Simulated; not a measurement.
# MgO (Fm-3m): H_O, q = +1

Aim: the structure, spin and electronic states of H_O in MgO (Fm-3m) with charge +1. The model is a cell of 64 host atoms with 1 O taken out and 1 H put in.

Main program and level: unnamed code; plane-wave PAW DFT, r2SCAN; relaxation and single points of a defect supercell at fixed charge in a uniform background.

## Step 1: The structure

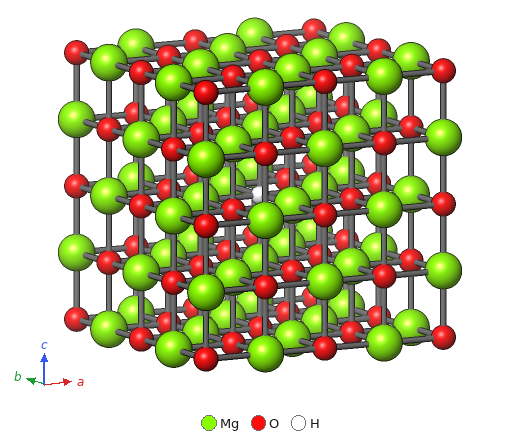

Start, viewed from a free direction; magnesium green, oxygen red, hydrogen white. Some periodic images of atoms are drawn too.

The cell holds 64 atoms: 32 Mg, 31 O and 1 H. Cell: a = 8.409 Å, b = 8.409 Å, c = 8.409 Å, α = 90.0°, β = 90.0°, γ = 90.0°. It derives from MgO (space group Fm-3m). Nearest the centre at fractional (0.250, 0.500, 0.500): H31 at 0.00 Å, Mg12 at 2.10 Å, Mg19 at 2.10 Å, Mg25 at 2.10 Å, Mg28 at 2.10 Å, Mg27 at 2.10 Å, Mg57 at 2.10 Å, O14 at 2.97 Å. The cell carries charge +1.

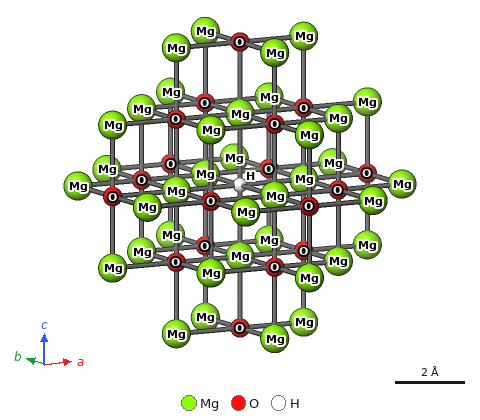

The atoms within 5 Å of the centre.

As a file:

```xyz
64
Lattice="8.4087 0.0000 0.0000 0.0000 8.4087 0.0000 0.0000 0.0000 8.4087" Properties=species:S:1:pos:R:3 pbc="T T T"
Mg    0.0000    0.0000    0.0000
Mg    0.0000    2.1022    2.1022
Mg    2.1022    0.0000    2.1022
Mg    2.1022    2.1022    0.0000
O     0.0000    0.0000    2.1022
O     0.0000    2.1022    0.0000
O     2.1022    0.0000    0.0000
O     2.1022    2.1022    2.1022
Mg    0.0000    0.0000    4.2044
Mg    0.0000    2.1022    6.3065
Mg    2.1022    0.0000    6.3065
Mg    2.1022    2.1022    4.2044
O     0.0000    0.0000    6.3065
O     0.0000    2.1022    4.2044
O     2.1022    0.0000    4.2044
O     2.1022    2.1022    6.3065
Mg    0.0000    4.2044    0.0000
Mg    0.0000    6.3065    2.1022
Mg    2.1022    4.2044    2.1022
Mg    2.1022    6.3065    0.0000
O     0.0000    4.2044    2.1022
O     0.0000    6.3065    0.0000
O     2.1022    4.2044    0.0000
O     2.1022    6.3065    2.1022
Mg    0.0000    4.2044    4.2044
Mg    0.0000    6.3065    6.3065
Mg    2.1022    4.2044    6.3065
Mg    2.1022    6.3065    4.2044
O     0.0000    4.2044    6.3065
O     0.0000    6.3065    4.2044
H     2.1022    4.2044    4.2044
O     2.1022    6.3065    6.3065
Mg    4.2044    0.0000    0.0000
Mg    4.2044    2.1022    2.1022
Mg    6.3065    0.0000    2.1022
Mg    6.3065    2.1022    0.0000
O     4.2044    0.0000    2.1022
O     4.2044    2.1022    0.0000
O     6.3065    0.0000    0.0000
O     6.3065    2.1022    2.1022
Mg    4.2044    0.0000    4.2044
Mg    4.2044    2.1022    6.3065
Mg    6.3065    0.0000    6.3065
Mg    6.3065    2.1022    4.2044
O     4.2044    0.0000    6.3065
O     4.2044    2.1022    4.2044
O     6.3065    0.0000    4.2044
O     6.3065    2.1022    6.3065
Mg    4.2044    4.2044    0.0000
Mg    4.2044    6.3065    2.1022
Mg    6.3065    4.2044    2.1022
Mg    6.3065    6.3065    0.0000
O     4.2044    4.2044    2.1022
O     4.2044    6.3065    0.0000
O     6.3065    4.2044    0.0000
O     6.3065    6.3065    2.1022
Mg    4.2044    4.2044    4.2044
Mg    4.2044    6.3065    6.3065
Mg    6.3065    4.2044    6.3065
Mg    6.3065    6.3065    4.2044
O     4.2044    4.2044    6.3065
O     4.2044    6.3065    4.2044
O     6.3065    4.2044    4.2044
O     6.3065    6.3065    6.3065
```

The host's dielectric constants go in as inputs: 3.25 for the electrons alone, 10.37 with the ions, from a response run on this crystal (DFPT, PBEsol) at that run's own cell.

The cell's shortest repeat is 8.4 Å.

## Step 2: Geometry, r2SCAN

Each atom starts 0.05 Å or so off its site in a random direction: a symmetric start keeps its symmetry, and would miss off-centre moves and Jahn–Teller distortions. Forces are taken at the zone centre alone. The cell holds 1 electron fewer than the neutral one, with a uniform background that keeps it neutral on the whole.

The input, qp1.relax_smeared/input.yaml:

```yaml
crystal:
  lattice:
    - [4.20436076, 0.0, 0.0]
    - [0.0, 4.20436076, 0.0]
    - [0.0, 0.0, 4.20436076]
  atoms:
    - { symbol: Mg, position: [0.0, 0.0, 0.0] }
    - { symbol: Mg, position: [0.0, 0.5, 0.5] }
    - { symbol: Mg, position: [0.5, 0.0, 0.5] }
    - { symbol: Mg, position: [0.5, 0.5, 0.0] }
    - { symbol: O, position: [0.0, 0.0, 0.5] }
    - { symbol: O, position: [0.0, 0.5, 0.0] }
    - { symbol: O, position: [0.5, 0.0, 0.0] }
    - { symbol: O, position: [0.5, 0.5, 0.5] }
  supercell: [2, 2, 2]
  defects: [{ substitution: { at: 30, symbol: H } }]
total_charge: 1
basis:
  ecutwfc: 500
  xc_grid: 2
hamiltonian:
  xc: r2scan
kpoints:
  mp_grid: { grid: [1, 1, 1] }
scf:
  occupations: { method: fermi_dirac, width: 0.01 }
  max_iter: 80
output:
  forces: true
  charged_corrections: { epsilon: 3.25, static_epsilon: 10.37 }
relax:
  f_tol: 0.01
  max_steps: 80
  random_displacement: { amplitude: 0.05, seed: 7 }
checkpoint:
  write: "../qp1.relax_smeared.run"
  compress: false
  write_wavefunctions: true
  write_every: 100000
```

The run is started by

```sh
$ dft run input.yaml --threads 4 --pin off --max-ram 7536MiB --backend cpu --events-out ev --progress --plain --runs-dir out
```

Numbers of over 12 decimals in the logs are rounded to 6 here.

Output:

```text
[... repeated set-up lines and file paths are left out, and long positions are rounded to six places ...]
Engine: dft, x86_64-unknown-linux-gnu
Pseudopotentials: kind: paw
Pseudopotential: Mg, paw, valence charge 10, recommended cutoff 500 eV (meta_gga), Mg.paw
Pseudopotential: O, paw, valence charge 6, recommended cutoff 500 eV (meta_gga), O.paw
Pseudopotential: H, paw, valence charge 1, recommended cutoff 500 eV (meta_gga), H.paw
Functional definition: r2SCAN
  parameter k0 = 0.174
  parameter k1 = 0.065
  parameter a1 = 4.9479
  exchange = r2scan_x(k0 = k0, k1 = k1, a1 = a1)
  correlation = r2scan_c
Crystal: 64 atoms, lattice volume = 594.552 Å³
Basis set: ecut = 500 eV, 15203 PW (Γ), exchange–correlation on 128×128×128 points (8 copies of the dense FFT grid, shifted against one another)
Bands: 317, of which v1, the nominal top of the filled ones, is band 253 counted from 1 (252 counted from 0)
Symmetry: 1 space group operations
k-points: 1
Non-local potential: Mg, projectors of the file, l = 0: 3, l = 1: 2, l = 2: 1
Non-local potential: O, projectors of the file, l = 0: 2, l = 1: 2, l = 2: 1
Non-local potential: H, projectors of the file, l = 0: 2, l = 1: 1
PAW form: soft (Blöchl's): semilocal exchange-correlation on the pseudo side does not see the compensation charge
PAW frozen core: Mg, regenerated for the run's functional (the file was generated under x = pbe(κ = 0.804, μ = 0.219515), c = pbe(β = 0.066725))
PAW frozen core: O, regenerated for the run's functional (the file was generated under x = pbe(κ = 0.804, μ = 0.219515), c = pbe(β = 0.066725))
PAW one-centre angular grid: Mg, 302 points (default); XC on 224 Gauss nodes
PAW one-centre angular grid: O, 302 points (default); XC on 160 Gauss nodes
PAW one-centre angular grid: H, 302 points (default); XC on 160 Gauss nodes
Initial density: superposition of atomic densities (neutral atoms scaled as one to the charged cell's electrons: chi_scale 0, normalization atom), corrected by the library's trained network
Initial wavefunctions: pseudopotential atomic-orbital guess
Functional: x = r2scan, c = r2scan; τ floored in thin density (d = 2e-4 eV/Å³)
SCF iter   1: F=—  HF=-79397.535301 eV  |F-HF|=—  |Δ(HF+E_count)|=         —  Δρ=1.52e-2  dr2=1.06e0  dr2_τ=2.27e0  ethr=1.77e-3  ⟨swp⟩=5.0  Hψ=1109  notcnv=0  defer=33
preconditioner: auto → Resta (q_TF=auto, 2.656 Å⁻¹)  ε∞=3.0  [insulator: Δε(μ)=5.767 eV  Ē_g=17.034 eV  σ=0.010 eV  W_gap=1.00  n_scr=178 (ndim 8)  ℏωp=24.1 eV  f_vac=0.000  D(μ)=0.00/eV (n_scr^D=0)  ε∞_Penn≈3.0]
SCF iter   2: F=—  HF=-79399.965801 eV  |F-HF|=—  |Δ(HF+E_count)|=    2.43e0  Δρ=7.17e-3  dr2=2.62e-1  dr2_τ=1.08e-2  ethr=2.10e-4  ⟨swp⟩=2.0  Hψ=590  notcnv=0  defer=60
SCF iter   3: F=—  HF=-79399.941866 eV  |F-HF|=—  |Δ(HF+E_count)|=   2.39e-2  Δρ=1.98e-3  dr2=1.41e-2  dr2_τ=1.32e-3  ethr=5.17e-5  ⟨swp⟩=3.0  Hψ=485  notcnv=0  defer=60
SCF iter   4: F=—  HF=-79399.944281 eV  |F-HF|=—  |Δ(HF+E_count)|=   2.41e-3  Δρ=9.46e-4  dr2=4.49e-3  dr2_τ=6.24e-4  ethr=2.78e-6  ⟨swp⟩=2.0  Hψ=590  notcnv=0  defer=60
SCF iter   5: F=—  HF=-79399.943443 eV  |F-HF|=—  |Δ(HF+E_count)|=   8.38e-4  Δρ=2.30e-4  dr2=2.43e-4  dr2_τ=1.53e-5  ethr=8.88e-7  ⟨swp⟩=2.0  Hψ=386  notcnv=0  defer=60
SCF iter   6: F=—  HF=-79399.944572 eV  |F-HF|=—  |Δ(HF+E_count)|=   1.13e-3  Δρ=8.76e-5  dr2=3.88e-5  dr2_τ=4.48e-6  ethr=4.80e-8  ⟨swp⟩=2.0  Hψ=482  notcnv=0  defer=60
SCF iter   7: F=-79399.944565 eV  HF=-79399.944565 eV  |F-HF|=3.87e-7  |Δ(HF+E_count)|=   7.25e-6  Δρ=2.35e-5  dr2=2.17e-6  dr2_τ=2.42e-7  ethr=4.94e-10  ⟨swp⟩=3.0  Hψ=956  notcnv=0
SCF 1 converged in 7 iterations: F = -79399.944565 eV  dr2 = 2.17e-6
  greatest PAW one-centre occupation: 1.000 electrons in one spin orbital (limit 2), on the Mg atom at site 42 (counted from 0), in its partial waves of l = 0
relax step   1: F+E_penalty+E_count = -79399.94456533 eV  Δ(F+E_penalty+E_count) = +0.000e0 eV  max|allowed force component| = 2.170e0 eV/Å  Δτ_max = 0.0000 Å  (7 SCF iters, dr2 threshold 2.50e-6 eV, accepted)
[... the SCF cycles and remarks between the steps are left out from here to the last step ...]
relax step   2: F+E_penalty+E_count = -79401.19686332 eV  Δ(F+E_penalty+E_count) = -1.252e0 eV  max|allowed force component| = 6.167e-1 eV/Å  Δτ_max = 0.1105 Å  (6 SCF iters, dr2 threshold 1.00e-4 eV, accepted)
relax step   3: F+E_penalty+E_count = -79401.58668583 eV  Δ(F+E_penalty+E_count) = -3.898e-1 eV  max|allowed force component| = 2.186e-2 eV/Å  Δτ_max = 0.0525 Å  (6 SCF iters, dr2 threshold 2.38e-5 eV, accepted)
relax step   4: F+E_penalty+E_count = -79401.58668720 eV  Δ(F+E_penalty+E_count) = -1.370e-6 eV  max|allowed force component| = 2.173e-2 eV/Å  Δτ_max = 0.0000 Å  (3 SCF iters, accepted)
relax step   5: F+E_penalty+E_count = -79401.58700131 eV  Δ(F+E_penalty+E_count) = -3.141e-4 eV  max|allowed force component| = 3.043e-3 eV/Å  Δτ_max = 0.0028 Å  (5 SCF iters, accepted)
SCF iter   1: F=—  HF=-79401.585976 eV  |F-HF|=—  |Δ(HF+E_count)|=         —  Δρ=4.76e-5  dr2=1.25e-5  dr2_τ=3.00e-5  ethr=2.64e-8  ⟨swp⟩=4.0  Hψ=644  notcnv=0  defer=60
SCF iter   2: F=—  HF=-79401.587006 eV  |F-HF|=—  |Δ(HF+E_count)|=   1.03e-3  Δρ=2.69e-5  dr2=4.07e-6  dr2_τ=7.44e-8  ethr=2.48e-9  ⟨swp⟩=2.0  Hψ=427  notcnv=0  defer=60
SCF iter   3: F=—  HF=-79401.587005 eV  |F-HF|=—  |Δ(HF+E_count)|=   6.00e-7  Δρ=5.57e-6  dr2=1.30e-7  dr2_τ=3.09e-8  ethr=8.05e-10  ⟨swp⟩=2.0  Hψ=495  notcnv=0  defer=60
SCF iter   4: F=-79401.587005 eV  HF=-79401.587005 eV  |F-HF|=3.25e-9  |Δ(HF+E_count)|=   7.39e-9  Δρ=1.70e-6  dr2=1.15e-8  dr2_τ=1.26e-9  ethr=1.98e-11  ⟨swp⟩=4.0  Hψ=883  notcnv=0
SCF 6 converged in 4 iterations: F = -79401.587005 eV  dr2 = 1.15e-8
relax step   6: F+E_penalty+E_count = -79401.58700497 eV  Δ(F+E_penalty+E_count) = -3.653e-6 eV  max|allowed force component| = 3.023e-3 eV/Å  Δτ_max = 0.0019 Å  (4 SCF iters, accepted)
NSCF: frozen V_eff on 1 k-points
the band table was solved once a step of the walk had ended and its energy, with any forces and stress, was formed, with the checks that follow a solve (1132 applications of the Hamiltonian). They found nothing against the state; [...]
iter 1 solved again at ethr=2.30e-12 eV; its pass at ethr=3.10e-3 eV (dr2=1.16e-8 eV) is discarded
SCF iter   1: F=—  HF=-79401.587005 eV  |F-HF|=—  |Δ(HF+E_count)|=         —  Δρ=1.70e-6  dr2=1.16e-8  dr2_τ=1.26e-9  ethr=2.30e-12  ⟨swp⟩=3.0  Hψ=1134  notcnv=0
SCF iter   2: F=-79401.587005 eV  HF=-79401.587005 eV  |F-HF|=1.46e-9  |Δ(HF+E_count)|=   4.18e-9  Δρ=9.44e-7  dr2=3.70e-9  dr2_τ=2.26e-10  ethr=2.28e-12  ⟨swp⟩=3.0  Hψ=636  notcnv=0
SCF 7 converged in 2 iterations: F = -79401.587005 eV  dr2 = 3.70e-9
NSCF: frozen V_eff on 1 k-points
the band table was solved once a step of the walk had ended and its energy, with any forces and stress, was formed, with the checks that follow a solve (893 applications of the Hamiltonian). They found nothing against the state; [...]
SCF converged after 2 iterations
Free energy (F): -79401.587005 eV
Harris-Foulkes:  -79401.587005 eV  (|F-HF|=1.46e-9)
Internal energy: -79401.587005 eV  (E = F + TS)
E sigma→0 (E₀):  -79401.587005 eV
Fermi energy:    10.635891 eV
--- Per-component energies (eV) ---
  E_band       = -10003.028977
  E_kinetic    = 8039.019202
  E_local      = -51574.846095  (includes V_loc(G=0)·N_el)
  E_nonlocal   = 4513.923075
  E_hartree    = 17944.438646
  E_xc         = -3230.727458
  E_vxc        = -4662.294249  (∫ρ·V_xc dr)
  E_paw        = -14431.951892  (= ΣΔE_a)
  E_vpaw       = -2509.012118  (= ΣTr[D̂ρ^β])
  E_aug_tail   = 0.031658  (compensation charges beyond the density's cutoff)
  E_vtau       = 301.271751  (kinetic-family band-sum trace: ∫τ·v_τ [+ j·A + Jᵃ·Aᵃ] dr)
  E_ewald      = -40659.645312
  E_core_change = -1.828829  (= ΣΔE_core)
  E_smearing   = -0.000000  (= −TS)
  E_closure    = 0.000000  (closes the sum)
  E_deformation_potential = 18.338691  (in the stress; not in F)
  Σ components = -79401.587005   (vs F -79401.587005, Δ=0.00e0)
--- Forces (eV/Å), atoms counted from 1 ---
  atom   1  Mg     0.00250399    -0.00317455    -0.00038686
  atom   2  Mg     0.00228428    -0.00294406    -0.00036668
  [... 9 atoms left out ...]
  atom  12  Mg     0.00120519    -0.00433379    -0.00055827
  [... 1 atom left out ...]
  atom  14  O      0.00202996    -0.00377448    -0.00034009
  [... 4 atoms left out ...]
  atom  19  Mg     0.00166257    -0.00249526    -0.00083180
  [... 4 atoms left out ...]
  atom  24  O      0.00253251    -0.00226843    -0.00128837
  atom  25  Mg     0.00310700    -0.00239092    -0.00032770
  [... 1 atom left out ...]
  atom  27  Mg     0.00132249    -0.00250990     0.00017239
  atom  28  Mg     0.00147557    -0.00304447    -0.00076090
  [... 1 atom left out ...]
  atom  30  O      0.00131466    -0.00170732    -0.00033629
  atom  31  H      0.00542314    -0.00452473    -0.00073132
  [... 25 atoms left out ...]
  atom  57  Mg     0.00410867    -0.00231282    -0.00065495
  [... 7 atoms left out ...]
  max |Σ_I F_I| component: 1.93e-1 eV/Å
--- Charged-cell corrections in eV (Makov–Payne, q = +1.000 e, ε = 10.370) ---
  F (periodic)     = -79401.587005  (uncorrected; the corrections below are reported, never added to it)
  E_corr1          = +0.234271  (monopole, q²α_M/2εL)
  F Makov-Payne    = -79401.352734  (F + E_corr1; no measured alignment; for a localised charge, not one spread in a band: unchecked)
  no potential alignment in this run, which stands beside a crystal: run the host's input off dft write-host-input, and read the two finished runs by dft place-levels (neither reads a slab, a wire or a sheet, whose cell leaves a vacuum)
--- Band table (eV) ---
  k-point 0: bands = ["-67.3818", "-67.3803", "-67.3801", "-67.3799", [... 309 left out ...] "21.0983", "21.0983", "21.0984", "21.2670"]
--- Relaxed structure (6 steps of the walk, 6 accepted, 0 SCFs on fresh bases) ---
  F+E_penalty+E_count = -79401.58700497 eV   max|allowed force component| = 3.023e-3 eV/Å
  atoms:
    - { symbol: Mg, position: [-0.000122, -0.000686, -0.000107] }
    - { symbol: Mg, position: [0.000471, 0.249280, 0.249845] }
    [... 9 atoms left out ...]
    - { symbol: Mg, position: [0.250482, 0.238611, 0.499907] }
    [... 1 atom left out ...]
    - { symbol: O, position: [0.003322, 0.252240, 0.499897] }
    [... 4 atoms left out ...]
    - { symbol: Mg, position: [0.250478, 0.499391, 0.239091] }
    [... 4 atoms left out ...]
    - { symbol: O, position: [0.250504, 0.746542, 0.252762] }
    - { symbol: Mg, position: [-0.010392, 0.499388, 0.499904] }
    [... 1 atom left out ...]
    - { symbol: Mg, position: [0.250481, 0.499388, 0.760731] }
    - { symbol: Mg, position: [0.250481, 0.760265, 0.499910] }
    [... 1 atom left out ...]
    - { symbol: O, position: [0.003327, 0.746540, 0.499898] }
    - { symbol: H, position: [0.250303, 0.499538, 0.499932] }
    [... 25 atoms left out ...]
    - { symbol: Mg, position: [0.511258, 0.499390, 0.499908] }
    [... 7 atoms left out ...]
```

Wall time 20 s (4 threads of Intel Xeon 6975P-C (Granite Rapids), shared host); peak memory 1.2 GiB; 74 s of CPU time.

The steps of the relaxation:

| step | energy less that of the first step (eV) | largest force component (eV/Å) |
| --- | --- | --- |
| 1 | 0.0000 | 2.1698 |
| 2 | -1.2523 | 0.6168 |
| 3 | -1.6421 | 0.0219 |
| 4 | -1.6421 | 0.0217 |
| 5 | -1.6424 | 0.0030 |
| 6 | -1.6424 | 0.0030 |

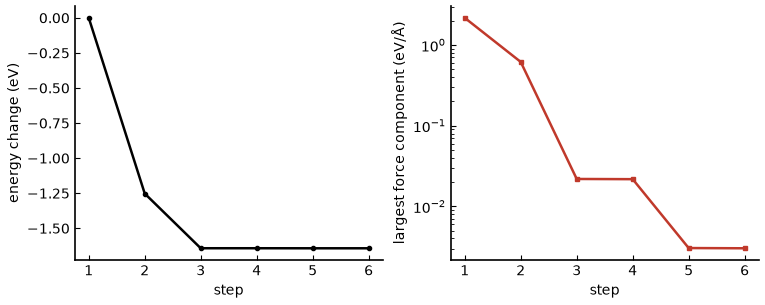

Energy and largest force along the relaxation.

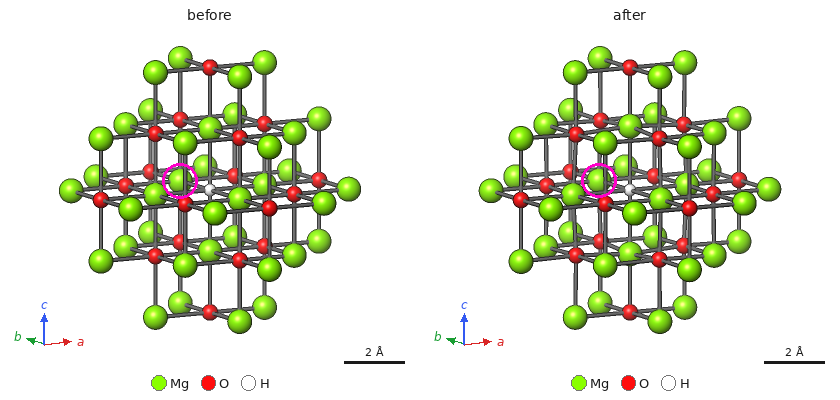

Before and after: the atoms that start within 5 Å of the centre. Mg28, which moves most, is ringed if it is among them.

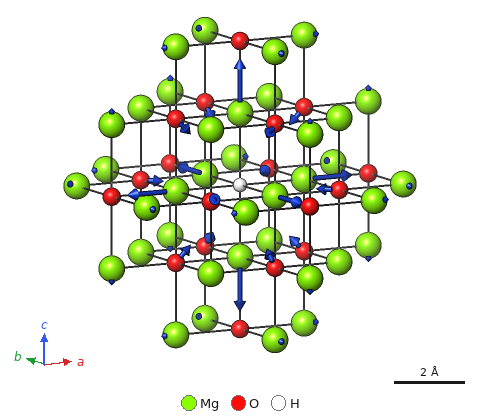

Displacements in the relaxation from the typed sites near the centre, exaggerated, the mean shift taken out; the longest in the cell stands for 0.09 Å.

The atoms that moved most (Å, from the sites as typed, ahead of the random displacement, the mean shift of all atoms taken out):

| atom | dx | dy | dz | length |
| --- | --- | --- | --- | --- |
| Mg28 | 0.000 | 0.092 | 0.000 | 0.092 |
| Mg25 | -0.092 | 0.000 | 0.000 | 0.092 |
| Mg27 | 0.000 | 0.000 | 0.091 | 0.091 |
| Mg19 | 0.000 | 0.000 | -0.091 | 0.091 |
| Mg57 | 0.090 | 0.000 | 0.000 | 0.090 |
| Mg12 | 0.000 | -0.090 | 0.000 | 0.090 |
| O46 | -0.024 | 0.024 | 0.000 | 0.034 |
| O8 | 0.000 | 0.024 | 0.024 | 0.034 |

The largest force component ends at 0.0030 eV/Å, within the tolerance of 0.01 eV/Å. The energy fell by 1.64 eV, counted from the randomly displaced start.

Neighbours of H31 at the end:

| atom | distance (Å) |
| --- | --- |
| Mg25 | 2.192 |
| Mg28 | 2.192 |
| Mg27 | 2.193 |
| Mg19 | 2.193 |
| Mg12 | 2.194 |
| Mg57 | 2.194 |
| O30 | 2.937 |
| O29 | 2.938 |
| O32 | 2.938 |
| O21 | 2.938 |
| O24 | 2.938 |
| O14 | 2.939 |
| O62 | 2.939 |
| O16 | 2.940 |
| O61 | 2.940 |
| O8 | 2.940 |

(Part 1 of 2 ends here.)

[Logs are printed without paths, hosts, clocks, repeated set-up lines and the standing remarks that a program may print on its own settings, such as how far it seeks lower states.]

[Hosts, paths, dates, database ids (printed as entryN), source tags and the programs' standing remarks are cut or masked in the printed files.]

[A defect's name tells the site on which it was built; relaxed atoms can leave that site.]

[For some hosts the program warned that the k-mesh of the response run may be too coarse for force constants and the static dielectric constant; such warnings are not shown here.]
